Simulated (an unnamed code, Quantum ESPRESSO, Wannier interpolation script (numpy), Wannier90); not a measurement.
# FeGe: Hall conductivities by two programs, part 2 of 2

The same cell of FeGe goes through two programs. Which numbers are robust?

unnamed code, and Quantum ESPRESSO with Wannier90; PBE, plane waves, spinors with spin–orbit coupling; Wannier interpolation.

So far. Step 4 (Sums over the zone): On the meshes from coarse to fine the Hall conductivity along the spin axis at 300 K reads -64, 1 and 12 S/cm. The value is small, and the last step changes it by about 12. Step 5 (The state with spin–orbit coupling, Quantum ESPRESSO): The run ends ferromagnetic, in the typed pattern.

The database entry behind the starting cell differs from later determinations by our own check (about 0.2 % short), so it need not match the best structure at ambient conditions.

### Step 6. Non-self-consistent run

Level of this step: PBE plane-wave DFT on spinors with spin-orbit coupling, PseudoDojo norm-conserving fully relativistic potentials (Quantum ESPRESSO).

This interface needs every point of a uniform mesh, without symmetry, and many empty states for the outer window.

Input file nscf.in:

```
&control
  calculation = 'nscf', prefix = 'w', outdir = './tmp', pseudo_dir = './pseudo', verbosity = 'low'
/
&system
  ibrav = 0, nat = 8, ntyp = 2
  ecutwfc = 68
  occupations = 'smearing', smearing = 'fd', degauss = 0.003675
  nbnd = 282
  noncolin = .true., lspinorb = .true.
  starting_magnetization(1) = 0.262, angle1(1) = 54.7356, angle2(1) = 45.0000
  nosym = .true., noinv = .true.
/
&electrons
  conv_thr = 1e-09, mixing_beta = 0.4, mixing_mode = 'plain', electron_maxstep = 100, diago_full_acc = .true.
/
CELL_PARAMETERS angstrom
 4.68900000 0.00000000 0.00000000
 0.00000000 4.68900000 0.00000000
 0.00000000 0.00000000 4.68900000
ATOMIC_SPECIES
 Fe 1.0 Fe.upf
 Ge 1.0 Ge.upf
ATOMIC_POSITIONS crystal
 Fe 0.13500000 0.13500000 0.13500000
 Fe 0.36500000 0.86500000 0.63500000
 Fe 0.63500000 0.36500000 0.86500000
 Fe 0.86500000 0.63500000 0.36500000
 Ge 0.84200000 0.84200000 0.84200000
 Ge 0.65800000 0.15800000 0.34200000
 Ge 0.34200000 0.65800000 0.15800000
 Ge 0.15800000 0.34200000 0.65800000
K_POINTS crystal
27
 0.0000000000 0.0000000000 0.0000000000 0.03703704
 0.0000000000 0.0000000000 0.3333333333 0.03703704
 0.0000000000 0.0000000000 0.6666666667 0.03703704
 ... (the rest of the uniform mesh)
```

Run with:

```console
$ OMP_NUM_THREADS=1 mpirun -n 8 pw.x -nk 8 -in nscf.in > nscf.out
```

Log:

```text
[excerpt: banner, timings and solver notes left out]
[banner, memory and clock lines left out]
     bravais-lattice index     =            0
     lattice parameter (alat)  =       8.8609  a.u.
     unit-cell volume          =     695.7245 (a.u.)^3
     number of atoms/cell      =            8
     number of atomic types    =            2
     number of electrons       =       120.00
     number of Kohn-Sham states=          282
     kinetic-energy cutoff     =      68.0000  Ry
     charge density cutoff     =     272.0000  Ry
[...]
50.6302  50.6373  50.7823  50.8608  51.3778  51.5293  51.7073  51.7914
    53.2741  53.2826  53.6337  53.6442  54.0231  54.0404  54.3565  54.3769
    54.5382  54.5513  55.1352  55.1493  55.4105  55.4516  56.0010  56.0256
    56.2308  56.2677  56.2929  56.3272  56.3445  56.4019  56.7911  56.8776
    57.1231  57.1393
     the Fermi energy is    17.7055 ev
     (compare with:    17.7160 eV, computed in scf)
     XML data file, pseudopotentials, collected wavefunctions
```

### Step 7. The interface to Wannier90

Overlaps between neighbouring points give spreads and the position operator; the spin matrices serve the spin current.

Input file pw2wan.in:

```
&inputpp
  outdir = './tmp', prefix = 'w', seedname = 'w'
  write_mmn = .true., write_amn = .true., write_spn = .true., spn_formatted = .true.
/
```

Run with:

```console
$ OMP_NUM_THREADS=1 mpirun -n 8 pw2wannier90.x -in pw2wan.in > pw2wannier90.out
```

Log:

```text
[excerpt: banner, timings and solver notes left out]
[banner, memory and clock lines left out]
     Reading nscf_save data
     ./tmp/w.save/
     IMPORTANT: XC functional enforced from input :
     Exchange-correlation= PBE
                           (   1   4   3   4   0   0   0)
     Any further DFT definition will be discarded
     Please, verify this is what you really want
     Reading collected, re-writing distributed wavefunctions
      Spin CASE ( non-collinear )
  Wannier mode is: standalone
  -----------------
  *** Reading nnkp
  -----------------
[...]
0.135000    0.135000    0.135000  1  1  1    1.000000
[... cut ...]
  *** Compute  A projections
  Number of local k points =       27
  AMN calculated
  ---------------
  *** Compute  M
  ---------------
  Number of local k points =       27
  MMN calculated
  ------------------
  *** Compute  Spin
  ------------------
  Number of local k points =       27
  SPIN calculated
  *** Orbital terms are not computed
  *** SHC terms are not computed
  ----------------
  *** Write bands
  ----------------
  *** Plot info is not printed
  *** Parity info is not printed
  ------------
  *** Stop pp
  ------------
     Internal routines:
     Internal routines:
```

### Step 8. Wannier90

The subspace is chosen for smoothness across the zone with the frozen states kept; with no localisation steps the functions are the projections of the trial orbitals on that subspace.

Input file w.win:

```
num_wann = 104
num_bands = 210
exclude_bands = 1-72
dis_win_max = 55.88
dis_froz_max = 19.72
dis_num_iter = 100
dis_conv_tol = 1e-7
dis_mix_ratio = 0.8
num_iter = 0
conv_tol = 1e-6
conv_window = 4
num_print_cycles = 50
guiding_centres = true
spinors = true
spn_formatted = true
write_u_matrices = true
begin projections
f=0.135000,0.135000,0.135000:s;p;d
f=0.365000,0.865000,0.635000:s;p;d
f=0.635000,0.365000,0.865000:s;p;d
f=0.865000,0.635000,0.365000:s;p;d
f=0.842000,0.842000,0.842000:s;p
f=0.658000,0.158000,0.342000:s;p
f=0.342000,0.658000,0.158000:s;p
f=0.158000,0.342000,0.658000:s;p
end projections
begin unit_cell_cart
ang
 4.68900000 0.00000000 0.00000000
 0.00000000 4.68900000 0.00000000
 0.00000000 0.00000000 4.68900000
end unit_cell_cart
begin atoms_frac
Fe 0.13500000 0.13500000 0.13500000
Fe 0.36500000 0.86500000 0.63500000
Fe 0.63500000 0.36500000 0.86500000
Fe 0.86500000 0.63500000 0.36500000
Ge 0.84200000 0.84200000 0.84200000
Ge 0.65800000 0.15800000 0.34200000
Ge 0.34200000 0.65800000 0.15800000
Ge 0.15800000 0.34200000 0.65800000
end atoms_frac
mp_grid = 3 3 3
begin kpoints
 0.0000000000 0.0000000000 0.0000000000
 0.0000000000 0.0000000000 0.3333333333
 0.0000000000 0.0000000000 0.6666666667
 ... (the rest of the uniform mesh)
end kpoints
```

Run with:

```console
$ OMP_NUM_THREADS=1 mpirun -n 8 wannier90.x w > wannier90.out
```

Log:

```text
[excerpt: banners, tables of k-points and intermediate centres left out]
                                    SYSTEM
                                    ------
                              Lattice Vectors (Ang)
                    a_1     4.689000   0.000000   0.000000
                    a_2     0.000000   4.689000   0.000000
                    a_3     0.000000   0.000000   4.689000
                   Unit Cell Volume:     103.09573  (Ang^3)
                        Reciprocal-Space Vectors (Ang^-1)
                    b_1     1.339984   0.000000   0.000000
[...]
 All done: wannier90 exiting
```

Wannier90's subspace iteration was stopped at its cap, which is common practice; the check of the interpolation is the first test of the model.

This step gave:

```
gauge-invariant spread : 71.64 Å²
diagonal spread        : 0.003725 Å²
off-diagonal spread    : 56.23 Å²
total spread           : 127.9 Å²
```

Interpolated by postw90 (geninterp) along a path through the zone, the model misses the run's bands near the Fermi energy by 15 meV r.m.s. (147 meV at most).

### Step 9. Interpolation on dense meshes

The same sums are made on Wannier90's model.

A script takes Wannier90's subspace and gauge as they are, with no iterations of its own, and reads the exact spin matrices. Pairs of states closer than 0.02 eV are damped in the spin and orbital sums (the key broadening serves the optics alone). Meshes are rounded to multiples of the Wannier mesh, and the results are averaged over the point group, which imposes its zeros and equalities. The key l_leaves_out drops the listed p shells from the orbital operator. Vectors are given as (σ_yz, σ_zx, σ_xy). The axis is that of the majority spin, which the programs print as a positive magnetization (up less down electrons); the magnetic moment of electrons points against their spin, so papers that count along it give the other sign.

Input file berry.in:

```
seed = w
model = wannier90
reduce_mesh = true
fermi_energy = 17.71599
temperature = 300
threads = 8
electrons = 48
moments = 0.745 0.745 0.745  0.728 0.758 0.742  0.742 0.728 0.758  0.758 0.742 0.728  -0.037 -0.037 -0.037  -0.037 -0.037 -0.037  -0.037 -0.037 -0.037  -0.037 -0.037 -0.037
meshes = 12 12 12  27 27 27  39 39 39
outer_window = 4.14 55.88
frozen_window = 4.14 19.72
l_leaves_out = 2 5 8 11  # p shells of the metals
broadening = 0.2
plane = -0.5 -0.5 -0.0  1 0 0  0 1 0
plane_points = 61
node_window = 0.2
node_mesh = 10
```

Run with:

```console
$ python berry.py berry.in
```

Log:

```text
Wannier interpolation of Berry-phase quantities

 bands 210, functions 104, k-points 27 (3 3 3), neighbours 6
 states in the outer window: 198 to 208; frozen: 57 to 59
 subspace: Omega_I = 71.6404 A^2 [...]; least singular value of the projections 3.26e-01; [...]; share on the trial orbitals 0.9655
 total spread 127.8716 A^2
   n      centre (A)                     spread (A^2)
   1    0.6278    0.6279    0.6278     1.8621
   2    0.6277    0.6277    0.6277     1.8576
   3    0.5997    0.6344    0.7181     1.8698
   4    0.5989    0.6343    0.7224     1.8811
   5    0.7188    0.6004    0.6342     1.8695
   6    0.7217    0.5982    0.6345     1.8814
[...]
sums are averaged over 3 operations of the point group (0 with time reversal)
 Fermi level of the model for 48 electrons at 300 K: 17.7200 eV (+4 meV from the typed one)
 model ready after 24 s

 anomalous Hall conductivity at the Fermi level (S/cm)
   mesh            T = 0: yz          zx          xy    |  T: yz          zx          xy       seconds   points summed
   12   12   12         14.4        14.4        14.4  |       -43.4       -43.4       -43.4       8.8      1728
   27   27   27        -47.8       -47.8       -47.8  |       -18.3       -18.3       -18.3      32.9      6723
   39   39   39        -30.3       -30.3       -30.3  |       -21.2       -21.2       -21.2      99.8     20007
 mesh 12 12 12: spin Hall z:xy x:yz y:zx      80.7      80.7      80.7; orbital    1245.6    1245.6    1245.6; Nernst   0.453   0.453   0.453
 mesh 27 27 27: spin Hall z:xy x:yz y:zx     104.1     104.1     104.1; orbital    1264.7    1264.7    1264.7; Nernst   0.506   0.506   0.506
 mesh 39 39 39: spin Hall z:xy x:yz y:zx     105.5     105.5     105.5; orbital    1264.2    1264.2    1264.2; Nernst   0.429   0.429   0.429
 largest part removed by the averaging on the shifted mesh 12 12 12 (noise of model and mesh): ahc 30, shc 56, ohc 22

 at the Fermi level, T = 300 K: states below 48.000, density of states 7.583 /eV a cell
 anomalous Nernst conductivity yz zx xy (A/(m K)):     0.429     0.429     0.429
 plasma energies xx yy zz (eV):    2.297    2.297    2.297
 spin moment of the model (muB):    2.688    2.688    2.688
 orbital moment about the atoms (muB):   0.1259   0.1259   0.1259
 spin Hall conductivity ((hbar/e) S/cm); rows current, columns field
   x        -0.7      -45.7       -5.3
           -10.8       -0.5      105.5
           -40.9        0.0       -3.3
   y        -3.3      -40.9        0.0
            -5.3       -0.7      -45.7
           105.5      -10.8       -0.5
   z        -0.5      105.5      -10.8
             0.0       -3.3      -40.9
           -45.7       -5.3       -0.7
 orbital (atom-centred) Hall conductivity ((hbar/e) S/cm); rows current, columns field
   x        10.4       -4.6      -12.3
            19.4       -3.1     1264.2
             1.1    -1342.7       -1.3
   y        -1.3        1.1    -1342.7
           -12.3       10.4       -4.6
          1264.2       19.4       -3.1
   z        -3.1     1264.2       19.4
         -1342.7       -1.3        1.1
            -4.6      -12.3       10.4
 Berry curvature dipole D_ab:   0.0203  -0.0039   0.0334   0.0334   0.0203  -0.0039  -0.0039   0.0334   0.0203

[...]
curvature map on 61 x 61 points: largest |Omega| x y z (A^2)     1154.4     1486.6      994.0

 touching points of neighbouring bands within 0.2 eV: 40 found (59 s; the search isn't exhaustive)
    k (fractional)              lower band  E-EF (eV)  Chern number
  -0.2869  -0.2869  -0.2869       48      -0.040       +1
  -0.4856   0.0105   0.0190       47       0.066 line or unresolved
   0.0105   0.0190  -0.4856       47       0.066 line or unresolved
   0.0190  -0.4856   0.0105       47       0.066 line or unresolved
  -0.1814  -0.1814  -0.1814       49       0.122       -1
   0.4536   0.4572   0.0059       50       0.102 line or unresolved
   0.0059   0.4536   0.4572       50       0.102 line or unresolved
   0.4572   0.0059   0.4536       50       0.102 line or unresolved
   0.0154   0.1068   0.0104       47       0.080       -1
   0.0104   0.0154   0.1068       47       0.080       -1
   0.1068   0.0104   0.0154       47       0.080       -1
   0.4527   0.4527   0.4527       50      -0.137 line or unresolved
   0.2230   0.2230   0.2230       49       0.043 line or unresolved
   0.0094   0.0094   0.0094       48       0.164       +2
   0.3108   0.3032   0.3061       48      -0.075 line or unresolved
   0.3032   0.3061   0.3108       48      -0.075 line or unresolved
   0.3061   0.3108   0.3032       48      -0.075 line or unresolved
   0.2261  -0.2059   0.2069       48       0.059       -1
   0.2069   0.2261  -0.2059       48       0.059       -1
  -0.2059   0.2069   0.2261       48       0.059       -1
  -0.3564   0.1790   0.4855       49       0.086 line or unresolved
   0.1790   0.4855  -0.3564       49       0.086 line or unresolved
   0.4855  -0.3564   0.1790       49       0.086 line or unresolved
  -0.3820   0.1561  -0.4945       50       0.091 line or unresolved
  -0.4945  -0.3820   0.1561       50       0.091 line or unresolved
   0.1561  -0.4945  -0.3820       50       0.091 line or unresolved
   0.4798  -0.0504  -0.3918       49       0.124 line or unresolved
  -0.3918   0.4798  -0.0504       49       0.124 line or unresolved
  -0.0504  -0.3918   0.4798       49       0.124 line or unresolved
   0.3128  -0.3250  -0.2795       48      -0.064 line or unresolved
  -0.3250  -0.2795   0.3128       48      -0.064 line or unresolved
  -0.2795   0.3128  -0.3250       48      -0.064 line or unresolved
   0.3772  -0.2282  -0.4602       50       0.047 line or unresolved
  -0.4602   0.3772  -0.2282       50       0.047 line or unresolved
  -0.2282  -0.4602   0.3772       50       0.047 line or unresolved
  -0.3127   0.2891   0.3547       48      -0.084 line or unresolved
   0.2891   0.3547  -0.3127       48      -0.084 line or unresolved
   0.3547  -0.3127   0.2891       48      -0.084 line or unresolved
  -0.4397   0.0468  -0.4760       50       0.096 line or unresolved
  -0.4760  -0.4397   0.0468       50       0.096 line or unresolved

 done after 274 s
```

Run time: 4.6 min. Hardware: 8 threads; peak memory 1.3 GiB; 22 min of CPU time.

The model follows the run's bands within 1.5 eV of the Fermi energy to 15 meV r.m.s. and 147 meV at worst, inside the 50 and 400 meV that were set as limits.

On the meshes from coarse to fine the Hall conductivity along the spin axis at 300 K reads -75, -32 and -37 S/cm. The last step changes it by about 13 %, so the sum is not converged.

### Step 10. The two chains compared

Potentials: norm-conserving in the unnamed code, norm-conserving in Quantum ESPRESSO (the same PseudoDojo files). Cutoffs 860 and 925.2 eV, self-consistent meshes 4×4×4 and 4×4×4, smearing 0.05 and 0.05 eV.

```
                                              quantity  unnamed  Quantum ESPRESSO
          Hall conductivity along the spin axis (S/cm)       12               -37
miss along the path near the Fermi energy, r.m.s. (eV)  0.02090            0.0149
```

The runs together, line yz. Table of anomalous Hall conductivity, yz by shift of the Fermi energy, zero at the neutral filling:

```
shift of the Fermi energy (eV)  unnamed (S/cm)  Quantum ESPRESSO (S/cm)
                          -1.4           -107                    -36.1
                          -1.2           36.0                     6.80
                          -1.0          -76.1                     -103
                          -0.8           -125                     -143
                          -0.6           -386                     -364
                          -0.4           -244                     -264
                          -0.2           -163                     -158
                           0.0           7.00                    -21.2
                           0.2          -19.5                    -10.8
                           0.4          -49.5                      -48
                           0.6          -63.3                    -71.7
                           0.8          -67.9                    -80.6
                           1.0            -37                    -19.9
                           1.2          -46.6                    -37.3
                           1.4          -57.6                    -39.4
```

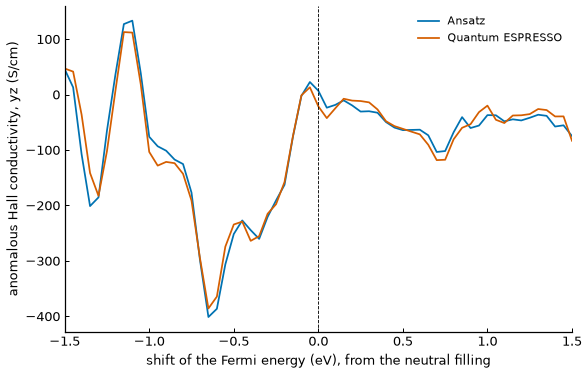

Anomalous Hall conductivity, yz, plotted against shift of the Fermi energy.

### Step 11. Summary of results

* Hall conductivity along the spin axis, the unnamed code: 12 S/cm
* Hall conductivity along the spin axis, Quantum ESPRESSO: -37 S/cm

**Reading.** At the Fermi energy the Hall values are small in both programs, 12 and -37. In doubt for the unnamed code: the Hall value (on the coarsest mesh the averaging over the point group removed a part that isn't small against it; on a common mesh the model from a second program gives -21.2 against 7 for one component). A shift of the Fermi energy by ±0.1 eV moves the largest component of the unnamed-code model between -23.6 and 22.7 S/cm, so doping, disorder or another functional can change it much. In doubt for Quantum ESPRESSO: the Hall value (on the coarsest mesh the averaging over the point group removed a part that isn't small against it; on a common mesh the model from a second program gives 7 against -21.2 for one component). Over the scan the two curves (yz) lie furthest apart at a shift of -1.40 eV (-107 against -36.1), which is 18 % of the larger curve's peak. Both models are summed by one script on like meshes, so this tests the states and the Wannier functions, not the sum. The spin operators differ too: projected for the unnamed code, exact for Quantum ESPRESSO. postw90, at 0 K, on coarse meshes and at the typed Fermi energy, gives a Hall vector of (-25, -66, -58) S/cm on 12×12×12; sums at 0 K on such meshes scatter widely, and this one lies far from the dense value. The self-consistent runs give net moments of 4.56 and 4.57 μB a cell. No headline spin Hall value is taken, since the listed components don't have their spin along these moments. Only the intrinsic part is computed; wherever there are carriers, scattering adds side-jump and skew parts of either sign. The typed magnetic state was kept; it was not shown to be the lowest, and a real sample may order otherwise.

[Logs and program files are shortened in this print: banners, set-up blocks, solver, clock and traceback lines can be left out without a mark of their own.]

[Logs are printed without paths, hosts, clocks, repeated set-up lines and the standing remarks that a program may print on its own settings, such as how far it seeks lower states.]

[Hosts, paths, dates, database ids (printed as entryN), source tags and the programs' standing remarks are cut or masked in the printed files.]

[Where a cell is said to come from a database of computed structures, the database is the Materials Project.]

[Lattice constants of own cells that a recipe calls measured were typed without a cited source.]

[This study's Quantum ESPRESSO runs used version 7.5.]
